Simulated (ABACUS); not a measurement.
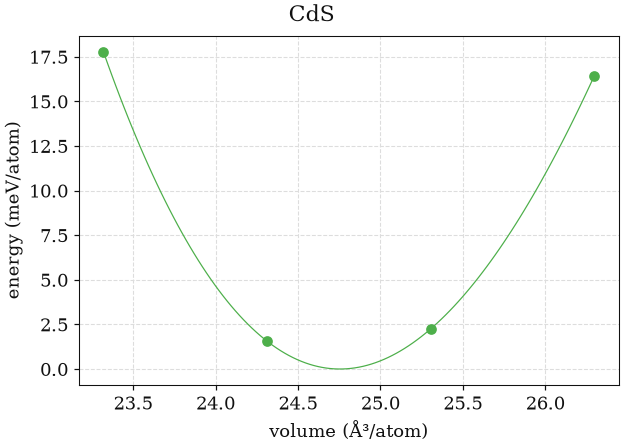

Energy against volume for CdS, space group F-43m (No. 216).

A third-order Birch–Murnaghan fit gives V0 = 24.75 Å³/atom, B0 = 61.3 GPa and B′ = 4.6. The energy is 17.79 meV/atom at volume 23.32 Å³/atom and 16.40 meV/atom at 26.30 Å³/atom; the lowest computed point is at volume 24.31 Å³/atom (1.57 meV/atom), and no other minimum shows.

How it was computed, with ABACUS 3.10.1: DFT in plane waves or numerical atomic orbitals with pseudopotentials, no spin polarisation; energies at scaled volumes of the given cell, shape and fractions fixed, counted from the fit's minimum, third-order Birch-Murnaghan fit. Level: PBEsol.

```csv
setting,value
k mesh,6×6×6
occupations,Fermi–Dirac
smearing width,0.05 eV
potentials,SG15 ONCV 1.2 PBE
wave cutoff,1401 eV
density cutoff,5606 eV
program settings,basis pw
```

Cell as given: a = 4.125 Å, b = 4.125 Å, c = 4.125 Å, α = 60.00°, β = 60.00°, γ = 60.00°; 2 atoms.

Time and hardware: 4 of the runs behind this (PBEsol equation of state; inputs of 2 atoms) took 7.7 to 11 s of wall time each, on 4 MPI ranks of Intel Xeon Platinum 8488C (Sapphire Rapids). The hosts were shared with other jobs, which can slow a run.
